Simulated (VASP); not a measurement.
**MoN$_{2}$: single-point calculation (part 1 of 2)**

- system: MoN$_{2}$ (C2/m, 6 atoms in the cell)
- method: Kohn-Sham DFT of a periodic cell, PBE, spin-orbit coupling, VASP PAW PBE potentials, recommended, no spin polarisation (VASP 6.6.1)

The structure derives from a Materials Project entry. It belongs to a series of runs on one base structure; here: grid = ENCUT=250 k=6x6x5 EDIFF=1e-07 PREC=Accurate LASPH=True LREAL=False SIGMA=0.02.

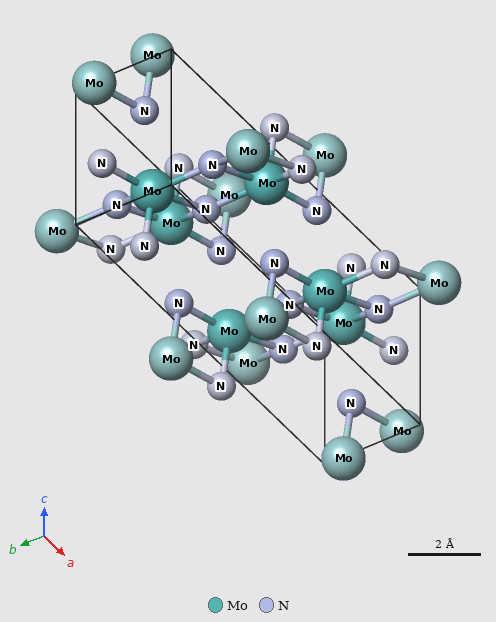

Fig. 1: The structure (ball-and-stick view of the cell 2 times as large as that of the calculation, set on its symmetry axes, seen at an oblique angle; neighbours outside the cell are drawn fainter). An atom can appear more than once, as a periodic image. Near neighbours in the periodic cell (some may lie outside the picture): Mo has 5 N at 1.84 to 2.16 Å; N has 2 Mo at 1.84 to 2.01 Å; N has 3 Mo at 1.97 to 2.16 Å.

## INCAR
```
SYSTEM = MoN2
PREC = Accurate ; ENCUT = 250
EDIFF = 1E-7 ; ISMEAR = 0
SIGMA = 0.02 ; LREAL = .FALSE.
LASPH = .TRUE. ; NELM = 100
ALGO = Normal ; ISIF = 2
LWAVE = .FALSE. ; LCHARG = .FALSE.
MAGMOM = 0 0 0 0 0 0 0 0 0 0 0 0 0 0 0 0 0 0 ; LORBIT = 11
LSORBIT = .TRUE. ; GGA_COMPAT = .FALSE.
LMAXMIX = 4 ; GGA = PE
NBANDS = 64
```

## KPOINTS
```
Automatic mesh
0
G
  6 6 5
  0 0 0
```

## POSCAR
```
MoN2
1.0
    5.3647070000     -1.8690040000      0.0000000000
    5.3647070000      1.8690040000      0.0000000000
   -1.5857620000      0.0000000000      3.8732050000
Mo N
2 4
Direct
    0.6168460000      0.6168460000      0.3078430000
    0.3831540000      0.3831540000      0.6921570000
    0.5849950000      0.5849950000      0.8449120000
    0.4150050000      0.4150050000      0.1550880000
    0.8334050000      0.8334050000      0.5565300000
    0.1665950000      0.1665950000      0.4434700000
```

Machine: 1 thread of Intel Xeon (Granite Rapids), 64 GiB of memory available, shared host.

Run as:
```bash
cat potpaw_PBE.64/Mo_sv/POTCAR potpaw_PBE.64/N/POTCAR > POTCAR
mpirun -np 1 vasp_ncl > vasp.out
```

## OSZICAR
```
N       E                     dE             d eps       ncg     rms          rms(c)
DAV:   1     0.290705907051E+03    0.29071E+03   -0.19959E+04  8000   0.864E+02
DAV:   2    -0.524629178289E+02   -0.34317E+03   -0.32553E+03  8528   0.320E+02
DAV:   3    -0.678200230680E+02   -0.15357E+02   -0.15115E+02  8544   0.668E+01
DAV:   4    -0.680718073122E+02   -0.25178E+00   -0.25100E+00  8424   0.787E+00
DAV:   5    -0.680772875452E+02   -0.54802E-02   -0.54773E-02  8264   0.986E-01    0.603E+01
DAV:   6    -0.597848286733E+02    0.82925E+01   -0.72079E+01  7592   0.519E+01    0.192E+01
DAV:   7    -0.570884276686E+02    0.26964E+01   -0.28477E+01  7472   0.350E+01    0.177E+01
DAV:   8    -0.554202471518E+02    0.16682E+01   -0.30628E+00  7864   0.125E+01    0.271E+00
DAV:   9    -0.554241946872E+02   -0.39475E-02   -0.19061E-01  8840   0.236E+00    0.163E+00
DAV:  10    -0.554198181305E+02    0.43766E-02   -0.21785E-02  8000   0.985E-01    0.652E-01
DAV:  11    -0.554192425137E+02    0.57562E-03   -0.18307E-03  7952   0.275E-01    0.204E-01
DAV:  12    -0.554191059195E+02    0.13659E-03   -0.12474E-03  8104   0.205E-01    0.889E-02
DAV:  13    -0.554191125425E+02   -0.66230E-05   -0.10115E-04  8112   0.719E-02    0.316E-02
DAV:  14    -0.554191307497E+02   -0.18207E-04   -0.76877E-05  8400   0.538E-02    0.322E-02
DAV:  15    -0.554191218723E+02    0.88774E-05   -0.20067E-05  7864   0.284E-02    0.390E-03
DAV:  16    -0.554191225625E+02   -0.69016E-06   -0.16367E-06  7048   0.687E-03    0.248E-03
DAV:  17    -0.554191225857E+02   -0.23181E-07   -0.97854E-08  6216   0.198E-03
   1 F= -.55419123E+02 E0= -.55418740E+02  d E =-.764583E-03  mag=     0.0000     0.0001    -0.0000
```

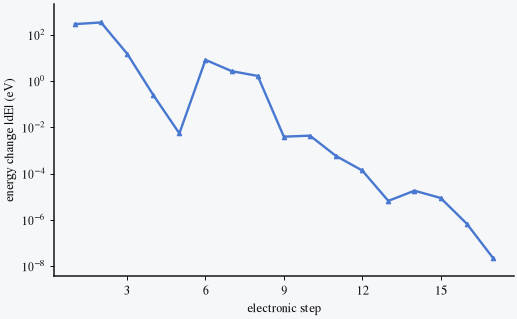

Fig. 2: Convergence of the self-consistent field: energy change |dE| against the electronic step. It takes 17 electronic steps. The density is held fixed in the first few steps, and dE rises again when its update begins.

## Parts of OUTCAR
```
SYSTEM = MoN2
   PREC = Accurate
   ENCUT = 250
   EDIFF = 1E-7
   ISMEAR = 0
   LREAL = .FALSE.
   LASPH = .TRUE.
   NELM = 100
   ISIF = 2
   LORBIT = 11
   LSORBIT = .TRUE.
   GGA = PE

 Found     55 irreducible k-points:

 Following reciprocal coordinates:
            Coordinates               Weight
  0.000000  0.000000  0.000000      1.000000
  0.166667  0.000000  0.000000      4.000000
  0.333333  0.000000  0.000000      4.000000
  0.500000 -0.000000  0.000000      2.000000
  0.166667  0.166667  0.000000      2.000000
  0.333333  0.166667  0.000000      4.000000
   k-points           NKPTS =     55   k-points in BZ     NKDIM =     55   number of bands    NBANDS=     64
   number of dos      NEDOS =    301   number of ions     NIONS =      6
   total plane-waves  NPLWV =  21600
   dimension x,y,z NGX =    30 NGY =   30 NGZ =   24
   dimension x,y,z NGXF=    60 NGYF=   60 NGZF=   48
   ions per type =               2   4
   NGX,Y,Z   is equivalent  to a cutoff of   8.78,  8.78,  9.53 a.u.
   NGXF,Y,Z  is equivalent  to a cutoff of  17.56, 17.56, 19.07 a.u.
 SYSTEM =  MoN2
   PREC   = accura    normal or accurate (medium, high low for compatibility)
   ISTART =      0    job   : 0-new  1-cont  2-samecut
   ICHARG =      2    charge: 1-file 2-atom 10-const
   ISPIN  =      1    spin polarized calculation?
   LNONCOLLINEAR =      T non collinear calculations
   LSORBIT =      T    spin-orbit coupling
   LASPH  =      T    aspherical Exc in radial PAW
   ENCUT  =  250.0 eV  18.37 Ry    4.29 a.u.   7.32  7.32  5.40*2*pi/ulx,y,z
   NELM   =    100;   NELMIN=  2; NELMDL= -5     # of ELM steps
   EDIFF  = 0.1E-06   stopping-criterion for ELM
   LREAL  =      F    real-space projection
   EDIFFG = 0.1E-05   stopping-criterion for IOM
   NSW    =      0    number of steps for IOM
   IBRION =     -1    ionic relax: 0-MD 1-quasi-New 2-CG
   NFREE  =      0    steps in history (QN), initial steepest desc. (CG)
   ISIF   =      2    stress and relaxation
   ISYM   =      2    0-nonsym 1-usesym 2-fastsym
   POTIM  = 0.5000    time-step for ionic-motion
   TEBEG  =    0.0;   TEEND  =   0.0 temperature during run
   PSTRESS=    0.0 pullay stress
   NELECT =      48.0000    total number of electrons
   NUPDOWN=      -1.0000    fix difference up-down
   EMIN   =  10.00;   EMAX   =-10.00  energy-range for DOS
   EFERMI =   0.00;   METHOD = LEGACY
   ISMEAR =     0;   SIGMA  =   0.02  broadening in eV -4-tet -1-fermi 0-gaus
   EFERMI_NEDOS =   21; number of points for ismear=-14 and -15
   IALGO  =     38    algorithm
   IMIX   =      4    mixing-type and parameters
     AMIX     =   0.40;   BMIX     =  1.00
     AMIX_MAG =   1.60;   BMIX_MAG =  1.00
  volume/ion in A,a.u.               =      12.95        87.36
  Fermi-wavevector in a.u.,A,eV,Ry     =   1.394450  2.635129 26.456411  1.944491
  Thomas-Fermi vector in A             =   2.517998
   LORBIT       =     11    0 simple, 1 ext, 2 COOP (PROOUT), +10 PAW based schemes
   GGA     = PE    functional components
   LHFCALC =     F    Hartree Fock is set to
   AEXX    =    0.0000 exact exchange contribution
   IVDW    =     0    specifies the selected vdW correction
   LEPSILON=     F    determine dielectric tensor
   LRPA    =     F    only Hartree local field effects (RPA)
 Gauss-broadening in eV      SIGMA  =   0.02
  energy-cutoff  :      250.00
  volume of cell :       77.67
 maximum number of plane-waves:      1416
 NGX is ok and might be reduce to    30
   NGX = 15   NGY = 15   NGZ = 11

 number of electron      48.0000018 magnetization      -0.0000000      0.0001088      0.0000000

 number of electron      48.0000018 magnetization       0.0000000      0.0000559      0.0000000

 number of electron      48.0000018 magnetization      -0.0000000      0.0000544     -0.0000000

 Free energy of the ion-electron system (eV)
  ---------------------------------------------------
  ext. energy  EPLUGINS =         0.00000000
  ---------------------------------------------------
  free energy    TOTEN  =       -55.41912259 eV

  energy without entropy =      -55.41835800  energy(sigma->0) =      -55.41874029

 E-fermi :   5.5003     XC(G=0): -10.8865     alpha+bet :-12.5199

 val. band max:        5.5002976735   @ k =  -0.3333   0.1667   0.4000
 cond. band min:       5.5081753596   @ k =   0.3333   0.3333   0.2000
 fundamental gap:      0.0078776861
 Fermi energy:         5.5003416890

 k-point     1 :       0.0000    0.0000    0.0000
  band No.  band energies     occupation
      1     -56.3736      1.00000
      2     -56.3736      1.00000
      3     -56.3115      1.00000
      4     -56.3115      1.00000
      5     -32.2174      1.00000
      6     -32.2174      1.00000
      7     -32.0314      1.00000
      8     -32.0314      1.00000
      9     -29.9704      1.00000
     10     -29.9704      1.00000
     11     -29.6664      1.00000
     12     -29.6664      1.00000
     13     -29.6264      1.00000
     14     -29.6264      1.00000
     15     -29.5429      1.00000
     16     -29.5429      1.00000
     17      -9.8684      1.00000
     18      -9.8684      1.00000
     19      -8.8265      1.00000
     20      -8.8265      1.00000
     21      -8.3584      1.00000
     22      -8.3584      1.00000
     23      -8.0087      1.00000
     24      -8.0087      1.00000
     25      -0.3322      1.00000
     26      -0.3322      1.00000
     27       0.5038      1.00000
     28       0.5038      1.00000
     29       1.0768      1.00000
     30       1.0768      1.00000
     31       1.4293      1.00000
     32       1.4293      1.00000
     33       1.9496      1.00000
     34       1.9496      1.00000
     35       2.1770      1.00000
     36       2.1770      1.00000
     37       2.9050      1.00000
     38       2.9050      1.00000
     39       3.4723      1.00000
     40       3.4723      1.00000
     41       3.9176      1.00000
     42       3.9176      1.00000
     43       4.0113      1.00000
     44       4.0113      1.00000
     45       4.7746      1.00000
     46       4.7747      1.00000
     47       4.8224      1.00000
     48       4.8224      1.00000
     49       5.5985      0.00000
     50       5.5985      0.00000
     51       7.1232      0.00000
     52       7.1232      0.00000
     53       7.3952      0.00000
     54       7.3952      0.00000
     55       7.9793      0.00000
     56       7.9793      0.00000
     57       9.3778      0.00000
     58       9.3778      0.00000
     59       9.8420      0.00000
     60       9.8420      0.00000

 k-point     2 :       0.1667    0.0000    0.0000
  band No.  band energies     occupation
      1     -56.3715      1.00000
      2     -56.3715      1.00000
      3     -56.3127      1.00000
      4     -56.3126      1.00000
      5     -32.2153      1.00000
      6     -32.2153      1.00000
      7     -32.0436      1.00000
      8     -32.0436      1.00000
      9     -29.9652      1.00000
     10     -29.9652      1.00000
     11     -29.6793      1.00000
     12     -29.6792      1.00000
     13     -29.6341      1.00000
     14     -29.6341      1.00000
     15     -29.5599      1.00000
     16     -29.5599      1.00000
     17      -9.6662      1.00000
     18      -9.6662      1.00000
     19      -8.7627      1.00000
     20      -8.7626      1.00000
     21      -8.2906      1.00000
     22      -8.2905      1.00000
     23      -7.8892      1.00000
     24      -7.8891      1.00000
     25      -0.2409      1.00000
     26      -0.2409      1.00000
     27       0.0944      1.00000
     28       0.0944      1.00000
     29       0.9870      1.00000
     30       0.9870      1.00000
     31       1.2472      1.00000
     32       1.2472      1.00000
     33       2.1252      1.00000
     34       2.1252      1.00000
     35       2.3312      1.00000
     36       2.3312      1.00000
     37       2.6233      1.00000
     38       2.6233      1.00000
     39       2.9434      1.00000
     40       2.9434      1.00000
     41       3.6654      1.00000
     42       3.6654      1.00000
     43       4.1805      1.00000
     44       4.1805      1.00000
     45       4.6014      1.00000
     46       4.6014      1.00000
     47       4.9033      1.00000
     48       4.9033      1.00000
     49       6.4034      0.00000
     50       6.4035      0.00000
     51       7.1712      0.00000
     52       7.1713      0.00000
     53       7.3833      0.00000
     54       7.3833      0.00000
     55       8.2979      0.00000
     56       8.2980      0.00000
     57       8.4140      0.00000
     58       8.4140      0.00000
     59       8.6298      0.00000
     60       8.6298      0.00000

 k-point     3 :       0.3333    0.0000    0.0000
  band No.  band energies     occupation
      1     -56.3667      1.00000
      2     -56.3666      1.00000
      3     -56.3150      1.00000
      4     -56.3149      1.00000
      5     -32.2080      1.00000
      6     -32.2080      1.00000
      7     -32.0663      1.00000
      8     -32.0663      1.00000
      9     -29.9520      1.00000
     10     -29.9520      1.00000
     11     -29.7087      1.00000
     12     -29.7087      1.00000
     13     -29.6429      1.00000
     14     -29.6429      1.00000
     15     -29.5918      1.00000
     16     -29.5918      1.00000
     17      -9.2567      1.00000
     18      -9.2567      1.00000
     19      -8.6662      1.00000
     20      -8.6662      1.00000
     21      -8.0650      1.00000
     22      -8.0650      1.00000
     23      -7.6731      1.00000
     24      -7.6731      1.00000
     25      -0.2769      1.00000
     26      -0.2769      1.00000
     27       0.1498      1.00000
     28       0.1498      1.00000
     29       0.9244      1.00000
     30       0.9244      1.00000
     31       1.2229      1.00000
     32       1.2229      1.00000
     33       1.5093      1.00000
     34       1.5093      1.00000
     35       2.0041      1.00000
     36       2.0041      1.00000
     37       2.1410      1.00000
     38       2.1410      1.00000
     39       2.6555      1.00000
     40       2.6555      1.00000
     41       3.7060      1.00000
     42       3.7060      1.00000
     43       3.9818      1.00000
     44       3.9819      1.00000
     45       4.4503      1.00000
     46       4.4503      1.00000
     47       4.7790      1.00000
     48       4.7790      1.00000
     49       6.6821      0.00000
     50       6.6821      0.00000
     51       7.0557      0.00000
     52       7.0557      0.00000
     53       7.3580      0.00000
     54       7.3580      0.00000
     55       7.5976      0.00000
     56       7.5976      0.00000
     57       8.2914      0.00000
     58       8.2914      0.00000
     59       9.2515      0.00000
     60       9.2516      0.00000

 k-point     4 :       0.5000   -0.0000    0.0000
  band No.  band energies     occupation
      1     -56.3640      1.00000
      2     -56.3640      1.00000
      3     -56.3163      1.00000
      4     -56.3162      1.00000
      5     -32.2024      1.00000
      6     -32.2024      1.00000
      7     -32.0785      1.00000
      8     -32.0785      1.00000
      9     -29.9436      1.00000
     10     -29.9436      1.00000
     11     -29.7267      1.00000
     12     -29.7266      1.00000
     13     -29.6412      1.00000
     14     -29.6412      1.00000
     15     -29.6096      1.00000
     16     -29.6096      1.00000
     17      -9.0601      1.00000
     18      -9.0601      1.00000
     19      -8.6291      1.00000
     20      -8.6291      1.00000
     21      -7.8030      1.00000
     22      -7.8030      1.00000
     23      -7.6787      1.00000
     24      -7.6787      1.00000
     25       0.1597      1.00000
     26       0.1597      1.00000
     27       0.4536      1.00000
     28       0.4536      1.00000
     29       0.5098      1.00000
     30       0.5098      1.00000
     31       1.0206      1.00000
     32       1.0206      1.00000
     33       1.1329      1.00000
     34       1.1329      1.00000
     35       1.8803      1.00000
     36       1.8803      1.00000
     37       2.0520      1.00000
     38       2.0520      1.00000
     39       2.3273      1.00000
     40       2.3273      1.00000
     41       3.3192      1.00000
     42       3.3193      1.00000
     43       4.0800      1.00000
     44       4.0800      1.00000
     45       4.3864      1.00000
     46       4.3864      1.00000
     47       4.4850      1.00000
     48       4.4850      1.00000
     49       6.6573      0.00000
     50       6.6573      0.00000
     51       6.8653      0.00000
     52       6.8653      0.00000
     53       7.3225      0.00000
     54       7.3225      0.00000
     55       7.5581      0.00000
     56       7.5581      0.00000
     57       9.1865      0.00000
     58       9.1865      0.00000
     59       9.5921      0.00000
     60       9.5921      0.00000
```

The PBE single point with spin-orbit coupling behind this (6 atoms in its input) took 2.7 min of wall time on one MPI rank of Intel Xeon 6975P-C (Granite Rapids). The machine was shared with other jobs.
